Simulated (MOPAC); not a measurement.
# C10H7I (SMILES Ic1ccc2ccccc2c1): MNDO

What is the adiabatic ionisation energy of C10H7I at MNDO? 

The results are computed with MOPAC 23.2.5.

2 further runs of the same task are left out: 2 set aside as unsound or not needed.

**Experimental background.**

CRC Handbook of Chemistry and Physics quotes, for the gas at 298.15 K: heat of formation 56.2 kcal/mol.

The runs below are set against these values where they give the same quantity.

**1. The system as given**

C10H7I has 18 atoms, charge 0, and is taken as a singlet. SMILES: `Ic1ccc2ccccc2c1`. All atoms were displaced at random from a relaxed shape. The run starts from this shape.

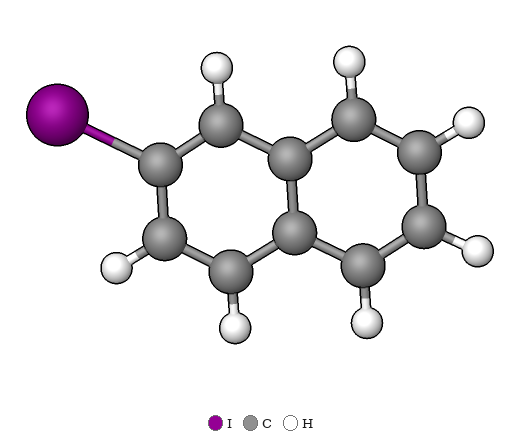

Viewed from a chosen angle; iodine purple, carbon grey, hydrogen white.

**2. A structure relaxation at MNDO**

input.mop

```
MNDO CYCLES=300 BONDS GNORM=0.01 PRECISE DISP AUX(PRECISION=6) THREADS=1
C10H7I
Ic1ccc2ccccc2c1
I      3.014880    -3.350318    -0.431940
C      1.757336    -1.651630    -0.405040
C      2.099957    -0.550823    -1.194654
C      1.281991     0.548373    -1.220645
C      0.126302     0.600298    -0.414449
C     -0.712854     1.725220    -0.398291
C     -1.828196     1.748427     0.389122
C     -2.158298     0.646487     1.204373
C     -1.347762    -0.443713     1.236418
C     -0.200485    -0.495523     0.400300
C      0.650198    -1.633999     0.401589
H      2.967150    -0.595059    -1.815872
H      1.524942     1.393500    -1.826143
H     -0.461883     2.579693    -1.023289
H     -2.492624     2.613689     0.418467
H     -3.046534     0.697774     1.833825
H     -1.601075    -1.315836     1.838963
H      0.401632    -2.492992     1.023559
```

The run is started by

```
$ mopac input.mop
```

input.out:

```text
MOPAC v23.2.5
MNDO CALCULATION RESULTS
[...]
 *  GNORM      - EXIT WHEN GRADIENT NORM DROPS BELOW 0.010
[...]
           Empirical Formula: C10 H7 I  =    18 atoms
      MOLECULAR POINT GROUP   :   Cs
[...]
 CYCLE:     1 TIME:   0.008 TIME LEFT:  2.00D  GRAD.:   145.912 HEAT:  60.49862
[...]
 CYCLE:    50 TIME:   0.008 TIME LEFT:  2.00D  GRAD.:     0.009 HEAT:  49.46805
[...]
     SCF FIELD WAS ACHIEVED
[...]
                              SUM =         49.46805 KCAL/MOL = FINAL HEAT OF FORMATION
          TOTAL ENERGY            =      -1717.83022 EV
          ELECTRONIC ENERGY       =      -7994.77816 EV
          CORE-CORE REPULSION     =       6276.94794 EV
          COSMO AREA              =        197.58 SQUARE ANGSTROMS
          COSMO VOLUME            =        205.58 CUBIC ANGSTROMS
          GRADIENT NORM           =          0.00940          =       0.00221 PER ATOM
          IONIZATION POTENTIAL    =          8.818359 EV
          HOMO LUMO ENERGIES (EV) =         -8.818 -0.657
          NO. OF FILLED LEVELS    =         27
          MOLECULAR WEIGHT        =        254.0698         POINT GROUP:  Cs
[...]
              NET ATOMIC CHARGES AND DIPOLE CONTRIBUTIONS
  ATOM NO.   TYPE          CHARGE      No. of ELECS.   s-Pop       p-Pop
    1          I           0.122515        6.8775     1.95354     4.92395
    2          C          -0.270335        4.2703     1.22640     3.04393
    3          C          -0.018145        4.0181     1.20863     2.80951
    4          C          -0.048179        4.0482     1.20923     2.83895
    5          C          -0.016202        4.0162     1.19184     2.82436
    6          C          -0.048338        4.0483     1.20962     2.83872
    7          C          -0.045170        4.0452     1.21053     2.83464
    8          C          -0.059860        4.0599     1.21007     2.84979
    9          C          -0.032836        4.0328     1.20972     2.82311
   10          C          -0.055806        4.0558     1.19148     2.86432
   11          C           0.026162        3.9738     1.21032     2.76352
   12          H           0.067951        0.9320     0.93205
[...]
 DIPOLE           X         Y         Z       TOTAL
 POINT-CHG.    -0.252     0.013     0.175     0.308
 HYBRID        -0.975     1.298     0.023     1.624
 SUM           -1.227     1.312     0.198     1.807
[...]
 * JOB ENDED NORMALLY *
[...]
```

Wall time 0.63 s (1 thread of AMD EPYC 7R43 (Zen 3), shared host).

Steps, from the record of the run:

```csv
step,energy from the first frame kept (eV),largest force (eV/Å)
0,0.0000,4.2030
2,-0.4228,0.8236
4,-0.4420,0.9781
6,-0.4684,0.3010
8,-0.4725,0.3721
10,-0.4741,0.3890
12,-0.4775,0.0703
14,-0.4778,0.1049
16,-0.4778,0.0932
18,-0.4780,0.0568
20,-0.4780,0.0902
22,-0.4782,0.0674
24,-0.4782,0.0644
26,-0.4783,0.0339
28,-0.4783,0.0160
30,-0.4783,0.0106
32,-0.4783,0.0076
34,-0.4783,0.0020
36,-0.4783,0.0014
38,-0.4783,0.0007
40,-0.4783,0.0005
42,-0.4783,0.0005
44,-0.4783,0.0003
46,-0.4783,0.0004
48,-0.4783,0.0003
49,-0.4783,0.0002
```

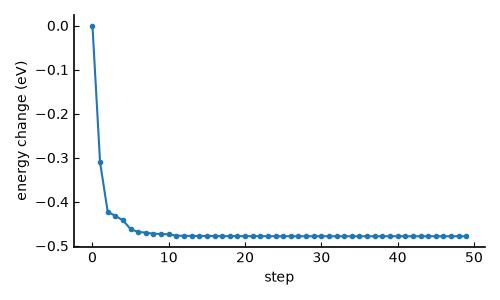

Energy along the run.

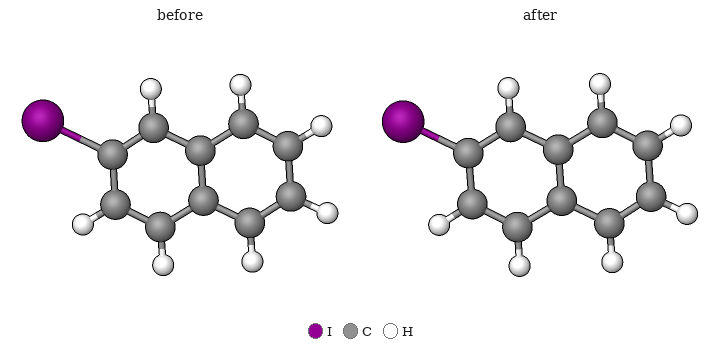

Before and after, at one scale.

After the run. Some bond lengths: I1–C2 1.976 Å, C2–C3 1.433 Å, C3–C4 1.381 Å, C4–C5 1.438 Å, C5–C6 1.439 Å, C6–C7 1.382 Å, C7–C8 1.429 Å, C8–C9 1.382 Å, C5–C10 1.434 Å, C9–C10 1.439 Å, C2–C11 1.386 Å, C10–C11 1.439 Å, C3–H12 1.091 Å, C4–H13 1.091 Å, C6–H14 1.091 Å, C7–H15 1.091 Å. Some angles: I1–C2–C3 119.6°, I1–C2–C11 121.5°, C3–C2–C11 118.9°, C2–C3–C4 121.0°, C3–C4–C5 121.1°, C4–C5–C6 122.7°, C4–C5–C10 118.4°, C6–C5–C10 118.9°, C5–C6–C7 120.8°, C6–C7–C8 120.3°.

**3. The doublet cation: a structure relaxation at MNDO**

run.mop

```
GNORM=0.05 CYCLES=300 DISP CHARGE=1 MNDO AUX(PRECISION=6) THREADS=1


I      2.989366 1    -3.304868 1    -0.425942 1
C      1.808679 1    -1.720954 1    -0.404640 1
C      2.124892 1    -0.589916 1    -1.226018 1
C      1.318690 1     0.531529 1    -1.232247 1
C      0.136735 1     0.601209 1    -0.415576 1
C     -0.726860 1     1.751879 1    -0.395414 1
C     -1.853940 1     1.778260 1     0.404582 1
C     -2.179888 1     0.656630 1     1.228031 1
C     -1.370558 1    -0.463868 1     1.231050 1
C     -0.189692 1    -0.524295 1     0.410201 1
C      0.674314 1    -1.675050 1     0.389930 1
H      3.016984 1    -0.619843 1    -1.854199 1
H      1.578752 1     1.381358 1    -1.865668 1
H     -0.483111 1     2.611240 1    -1.022047 1
H     -2.506761 1     2.651940 1     0.417847 1
H     -3.073890 1     0.699444 1     1.851176 1
H     -1.625067 1    -1.317091 1     1.862047 1
H      0.414899 1    -2.526420 1     1.023515 1
```

The run is started by

```
$ mopac run.mop
```

run.out:

```text
MOPAC v23.2.5
MNDO CALCULATION RESULTS
[...]
 *  GNORM      - EXIT WHEN GRADIENT NORM DROPS BELOW 0.050
[...]
           Empirical Formula: C10 H7 I  =    18 atoms
      MOLECULAR POINT GROUP   :   Cs
[...]
 CYCLE:     1 TIME:   0.031 TIME LEFT:  2.00D  GRAD.:   151.101 HEAT:  241.3009
[...]
 CYCLE:    74 TIME:   0.008 TIME LEFT:  2.00D  GRAD.:     0.030 HEAT:  236.6142
[...]
     SCF FIELD WAS ACHIEVED
[...]
                              SUM =        236.61414 KCAL/MOL = FINAL HEAT OF FORMATION
          TOTAL ENERGY            =      -1709.71480 EV
          ELECTRONIC ENERGY       =      -7965.93930 EV
          CORE-CORE REPULSION     =       6256.22450 EV
          COSMO AREA              =        198.10 SQUARE ANGSTROMS
          COSMO VOLUME            =        206.54 CUBIC ANGSTROMS
          GRADIENT NORM           =          0.02987          =       0.00704 PER ATOM
          IONIZATION POTENTIAL    =         13.543298 EV
          ALPHA SOMO LUMO (EV)    =        -13.543 -6.201
          BETA  SOMO LUMO (EV)    =        -13.925 -7.364
          NO. OF ALPHA ELECTRONS  =         27
          NO. OF BETA  ELECTRONS  =         26
          MOLECULAR WEIGHT        =        254.0698         POINT GROUP:  Cs
[...]
              NET ATOMIC CHARGES AND DIPOLE CONTRIBUTIONS
  ATOM NO.   TYPE          CHARGE      No. of ELECS.   s-Pop       p-Pop
    1          I           0.235044        6.7650     1.96360     4.80135
    2          C          -0.276124        4.2761     1.24254     3.03358
    3          C           0.072092        3.9279     1.22630     2.70161
    4          C           0.089856        3.9101     1.22836     2.68178
    5          C          -0.094733        4.0947     1.19111     2.90363
    6          C           0.093648        3.9064     1.22967     2.67668
    7          C          -0.024819        4.0248     1.22080     2.80402
    8          C           0.013757        3.9862     1.22597     2.76027
    9          C           0.116904        3.8831     1.22943     2.65367
   10          C          -0.125849        4.1258     1.19135     2.93450
   11          C           0.153259        3.8467     1.22898     2.61776
   12          H           0.113274        0.8867     0.88673
[...]
 DIPOLE           X         Y         Z       TOTAL
 POINT-CHG.    -6.693     7.099     1.105     9.819
 HYBRID        -0.934     1.290    -0.003     1.592
 SUM           -7.627     8.389     1.102    11.391
[...]
                    (S**2)  =    0.923306
[...]
 * JOB ENDED NORMALLY *
[...]
```

Wall time 1 s (1 thread of AMD EPYC 7R43 (Zen 3), shared host).

The path in brief:

```csv
step,energy from the first frame kept (eV),largest force (eV/Å)
0,0.0000,2.5977
3,-0.1926,0.4713
6,-0.2005,0.1361
9,-0.2019,0.0805
12,-0.2021,0.1313
15,-0.2023,0.1017
18,-0.2024,0.0833
21,-0.2023,0.1030
24,-0.2026,0.0568
27,-0.2027,0.0157
30,-0.2028,0.0062
33,-0.2028,0.0026
36,-0.2028,0.0018
39,-0.2028,0.0030
42,-0.2029,0.0486
45,-0.2030,0.0026
48,-0.2030,0.0107
51,-0.2030,0.0074
54,-0.2030,0.0011
57,-0.2030,0.0026
60,-0.2032,0.0162
63,-0.2032,0.0031
66,-0.2032,0.0028
69,-0.2032,0.0020
72,-0.2032,0.0013
73,-0.2032,0.0005
```

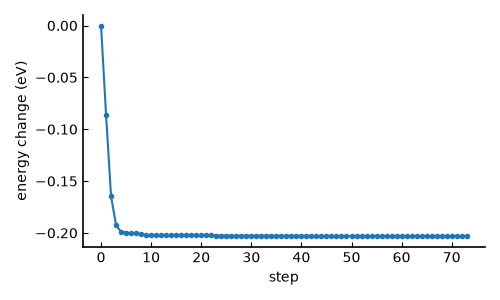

Energy along the run.

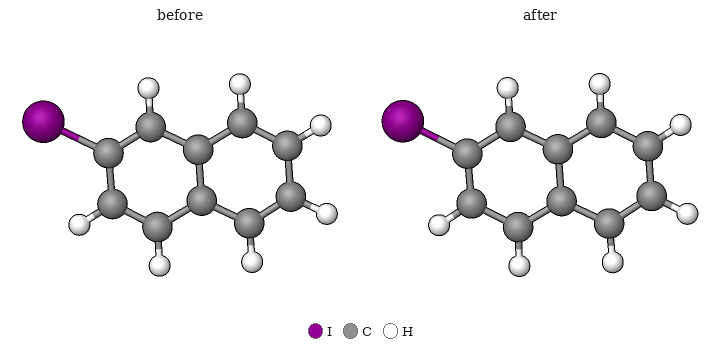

Before and after, at one scale.

After the run. Some bond lengths: I1–C2 1.974 Å, C2–C3 1.403 Å, C3–C4 1.429 Å, C4–C5 1.414 Å, C5–C6 1.438 Å, C6–C7 1.417 Å, C7–C8 1.400 Å, C8–C9 1.427 Å, C5–C10 1.458 Å, C9–C10 1.418 Å, C2–C11 1.420 Å, C10–C11 1.435 Å, C3–H12 1.094 Å, C4–H13 1.093 Å, C6–H14 1.092 Å, C7–H15 1.093 Å. Some angles: I1–C2–C3 121.0°, I1–C2–C11 120.3°, C3–C2–C11 118.6°, C2–C3–C4 121.3°, C3–C4–C5 121.0°, C4–C5–C6 122.7°, C4–C5–C10 118.6°, C6–C5–C10 118.7°, C5–C6–C7 120.7°, C6–C7–C8 120.3°.

**4. What came out**

Level: MNDO.

| quantity | value |
| --- | --- |
| run 1, MNDO: total energy at the end | -63.12910 Eh |
| run 1, MNDO: dipole moment | 1.81 D |
| run 1, MNDO: HOMO energy | -8.82 eV |
| run 1, MNDO: LUMO energy | -0.66 eV |
| run 1, MNDO: HOMO–LUMO gap | 8.16 eV |
| run 1, MNDO: heat of formation | 49.5 kcal/mol |
| doublet cation: total energy at the end | -62.83086 Eh |
| doublet cation: HOMO energy (over α and β) | -13.54 eV |
| doublet cation: LUMO energy (over α and β) | -7.36 eV |
| doublet cation: heat of formation | 236.6 kcal/mol |
| doublet cation: ⟨S²⟩ | 0.923 |
| adiabatic ionisation energy (to the doublet cation, no zero-point term) | 8.115 eV |

In words: The adiabatic ionisation energy (to the doublet cation, no zero-point term) is 8.12 eV (187 kcal/mol). The optimisation (run 1, MNDO) took 49 steps and changed the energy by -0.478 eV. The measured heat of formation at 298 K is 56.2 kcal/mol (CRC Handbook of Chemistry and Physics); the method is off by -6.7 kcal/mol. ⟨S²⟩ (doublet cation) is 0.92 where a pure doublet has 0.75: the reference is spin-contaminated. The optimisation (doublet cation) took 73 steps and changed the energy by -0.203 eV.
